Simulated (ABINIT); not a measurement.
# K2S (Fm-3m): G0W0 in ABINIT against the exchange cutoff, part 2 of 2

Wanted: the cheapest exchange cutoff that holds the gap of K2S (Fm-3m).

ABINIT 10.8.3; PBE and many-body steps on it, plane waves. Known limits of the many-body steps: not at the basis limit; coarse k mesh.

So far. Step 2 (Screening, 2×2×2 mesh, 53 bands, screening to 106.1 eV): Local fields lower ε∞ by 18 %. On a Γ-centred mesh this coarse the value itself is usually too large, while a short band sum pulls it down.

**5. 13.2 Ha**

Level of this step: G0W0 on PBE, plane waves, norm-conserving pseudopotentials (ABINIT).

The self-energy is evaluated for the states that the input lists, and the levels follow from it, in one-shot runs by the linearised quasiparticle equation.

run.abi

```
acell 3*1.0 Angstrom
rprim 
  -0.000000000000 3.695500000000 3.695500000000
  3.695500000000 -0.000000000000 3.695500000000
  3.695500000000 3.695500000000 -0.000000000000
ntypat 2
znucl 19 16
natom 3
typat 1 1 2
xred 
  0.250000000000 0.250000000000 0.250000000000
  0.750000000000 0.750000000000 0.750000000000
  0.000000000000 0.000000000000 0.000000000000
pp_dirpath "pseudos"
pseudos "K.upf, S.upf"
ecut 33
ngkpt 2 2 2
nshiftk 1
shiftk 0 0 0
kptopt 1
chksymbreak 0
istwfk *1
occopt 1
irdwfk 1
optdriver 4
nband 53
gwcalctyp 0
ecutsigx 13.2
symsigma 1
nkptgw 2
kptgw 
  0.5000000000 0.5000000000 0.0000000000
  0.0000000000 0.0000000000 0.0000000000
bdgw 
  11 14
  10 15
ecuteps 3.9
irdscr 1
ppmodel 1
indata_prefix "in"
outdata_prefix "out"
tmpdata_prefix "tmp"
```

On the command line:

```
$ OMP_NUM_THREADS=1 mpirun -n 4 abinit run.abi > log
```

Log:

```text
.Version 10.8.3 of ABINIT. v10.8.2 released Aug 2026.

 Symmetries : space group Fm -3 m (#225); Bravais cF (face-center cubic)
[... echo of the input left out ...]
== DATASET  1 ==================================================================
-   mpi_nproc: 4, omp_nthreads: 1 (-1 if OMP is not activated)

--- !DatasetInfo
iteration_state: {dtset: 1, }
dimensions: {natom: 3, nkpt: 3, mband: 53, nsppol: 1, nspinor: 1, nspden: 1, mpw: 6218, }
cutoff_energies: {ecut:  33.0, pawecutdg:  -1.0, }
[...]
Band     E0 <VxcDFT>   SigX SigC(E0)      Z dSigC/dE  Sig(E)    E-E0       E
[...]
14   7.147  -8.988  -4.050  -2.662   0.838  -0.194  -7.081   1.907   9.054
       15   7.147  -8.988  -4.050  -2.662   0.838  -0.194  -7.081   1.907   9.054

== END DATASET(S) ==============================================================
================================================================================

 -outvars: echo values of variables after computation  --------
           etotal      0.0000000000E+00
            nband          53
             nkpt           3
          spgroup         225
 [... the other variables as echoed above ...]

 Calculation completed.
```

It took 4 s on 4 MPI ranks of Arm Neoverse V2, shared host; peak memory 0.64 GiB; 15 s of CPU time.

Numbers from this step:

```yaml
g0w0_gap_on_the_points_computed: 3.635 eV
starting_gap_on_the_mesh: 2.395 eV
k_of_the_valence_top: 0.5, 0.5, 0
k_of_the_conduction_bottom: 0, 0, 0
least_direct_g0w0_gap_on_the_computed_points: 3.83 eV
```

The gap on the mesh goes from 2.40 eV to 3.64 eV, a correction of +1.24 eV.

**6. 23.1 Ha**

Changes to run.abi since step 5:

```diff
@@ -27,3 +27,3 @@
 gwcalctyp 0
-ecutsigx 13.2
+ecutsigx 23.1
 symsigma 1
```

Log:

```text
.Version 10.8.3 of ABINIT. v10.8.2 released Aug 2026.

 Symmetries : space group Fm -3 m (#225); Bravais cF (face-center cubic)
[... echo of the input left out ...]
== DATASET  1 ==================================================================
-   mpi_nproc: 4, omp_nthreads: 1 (-1 if OMP is not activated)

--- !DatasetInfo
iteration_state: {dtset: 1, }
dimensions: {natom: 3, nkpt: 3, mband: 53, nsppol: 1, nspinor: 1, nspden: 1, mpw: 6218, }
cutoff_energies: {ecut:  33.0, pawecutdg:  -1.0, }
[...]
Band     E0 <VxcDFT>   SigX SigC(E0)      Z dSigC/dE  Sig(E)    E-E0       E
[...]
14   7.147  -8.988  -4.066  -2.662   0.838  -0.194  -7.095   1.893   9.040
       15   7.147  -8.988  -4.066  -2.662   0.838  -0.194  -7.095   1.893   9.040

== END DATASET(S) ==============================================================
================================================================================

 -outvars: echo values of variables after computation  --------
           etotal      0.0000000000E+00
            nband          53
             nkpt           3
          spgroup         225
 [... the other variables as echoed above ...]

 Calculation completed.
```

Wall time 4.1 s (4 MPI ranks); peak memory 0.71 GiB.

Numbers from this step:

```
G0W0 gap on the points computed              : 3.635 eV
starting gap on the mesh                     : 2.395 eV
k of the valence top                         : 0.5, 0.5, 0
k of the conduction bottom                   : 0, 0, 0
least direct G0W0 gap on the computed points : 3.830 eV
```

Against the run before, the gap moves by +0.000 eV.

**7. 33 Ha**

Changes to run.abi since step 6:

```diff
@@ -27,3 +27,3 @@
 gwcalctyp 0
-ecutsigx 23.1
+ecutsigx 33
 symsigma 1
```

Log:

```text
.Version 10.8.3 of ABINIT. v10.8.2 released Aug 2026.

 Symmetries : space group Fm -3 m (#225); Bravais cF (face-center cubic)
[... echo of the input left out ...]
== DATASET  1 ==================================================================
-   mpi_nproc: 4, omp_nthreads: 1 (-1 if OMP is not activated)

--- !DatasetInfo
iteration_state: {dtset: 1, }
dimensions: {natom: 3, nkpt: 3, mband: 53, nsppol: 1, nspinor: 1, nspden: 1, mpw: 6218, }
cutoff_energies: {ecut:  33.0, pawecutdg:  -1.0, }
[...]
Band     E0 <VxcDFT>   SigX SigC(E0)      Z dSigC/dE  Sig(E)    E-E0       E
[...]
14   7.147  -8.988  -4.067  -2.662   0.838  -0.194  -7.096   1.892   9.039
       15   7.147  -8.988  -4.067  -2.662   0.838  -0.194  -7.096   1.892   9.039

== END DATASET(S) ==============================================================
================================================================================

 -outvars: echo values of variables after computation  --------
           etotal      0.0000000000E+00
            nband          53
             nkpt           3
          spgroup         225
 [... the other variables as echoed above ...]

 Calculation completed.
```

Wall time 4.2 s (4 MPI ranks); peak memory 0.75 GiB.

This step gave:

```
G0W0 gap on the points computed              : 3.634 eV
starting gap on the mesh                     : 2.395 eV
k of the valence top                         : 0.5, 0.5, 0
k of the conduction bottom                   : 0, 0, 0
least direct G0W0 gap on the computed points : 3.829 eV
```

Against the run before, the gap moves by −0.001 eV.

**8. The runs together**

Times are wall times on 4 MPI ranks of Arm Neoverse V2, shared host, good to a factor of about two. A run's time includes the screening step that it read.

| run | mesh | bands | screening cutoff (eV) | DFT gap (eV) | gap on the mesh (eV) | direct (eV) | ε∞ used | time |
| --- | --- | --- | --- | --- | --- | --- | --- | --- |
| 3.3 Ha | 2×2×2 | 53 | 106.1 | 2.395 | 3.588 | 3.839 | 3.50 | 7.4 s |
| 6.6 Ha | 2×2×2 | 53 | 106.1 | 2.395 | 3.629 | 3.834 | 3.50 | 8.1 s |
| 13.2 Ha | 2×2×2 | 53 | 106.1 | 2.395 | 3.635 | 3.830 | 3.50 | 8.2 s |
| 23.1 Ha | 2×2×2 | 53 | 106.1 | 2.395 | 3.635 | 3.830 | 3.50 | 8.3 s |
| 33 Ha | 2×2×2 | 53 | 106.1 | 2.395 | 3.634 | 3.829 | 3.50 | 8.4 s |

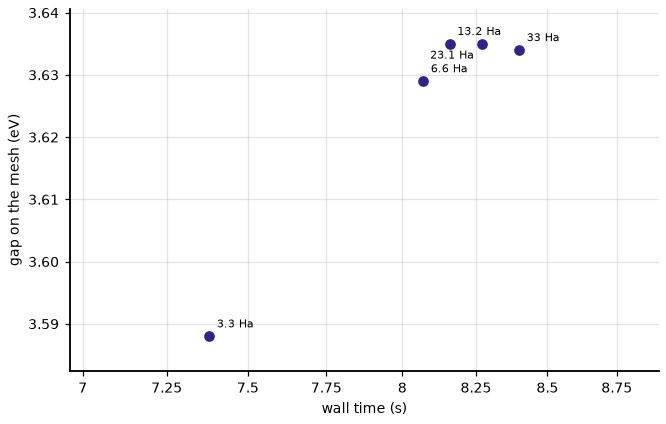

Result against wall time.

**9. Results**

```json
{
 "3.3 Ha": "3.588 eV",
 "6.6 Ha": "3.629 eV",
 "13.2 Ha": "3.635 eV",
 "23.1 Ha": "3.635 eV",
 "33 Ha": "3.634 eV",
 "known limits": "not at the basis limit; coarse k mesh"
}
```

What this shows: The setting moved: exchange cutoff. From 3.3 Ha to 33 Ha the gap moves by +0.05 eV. It holds to 0.03 eV from 6.6 Ha on. Bands and screening cutoff are coupled, so a series along one setting does not show full convergence. Below the screening cutoff the correlation part is cut too. Bands and cutoff are finite, so the gap is not at the basis limit. The miss can reach some tenths of an eV and take either sign; the mesh is an error of its own. In the G0W0 runs levels were corrected at 2 k points alone, so a gap called «on the mesh» is the least over those, and an edge elsewhere would be missed. The 2×2×2 mesh is coarse for this cell, which bears on the long-range parts of exchange and screening.

[Paths, hosts, dates, memory and timing lines, banners, echoed tables and standing remarks are left out of the program output.]

[Logs are printed without paths, hosts, clocks, repeated set-up lines and the standing remarks that a program may print on its own settings, such as how far it seeks lower states.]

[Runs of the session that timed out or met a known fault of the program may be left out.]

[Hosts, paths, dates, database ids (printed as entryN), source tags and the programs' standing remarks are cut or masked in the printed files.]

[G0W0 gaps are taken among the corrected bands and points alone; a level outside them can change the order at an edge.]

[Where the unnamed code stands beside ABINIT at settings called matched, ABINIT's density can come from a denser mesh and the files from another edition; pairs whose starting gaps differed by over 0.03 eV were left out, so agreement reads better than it is.]
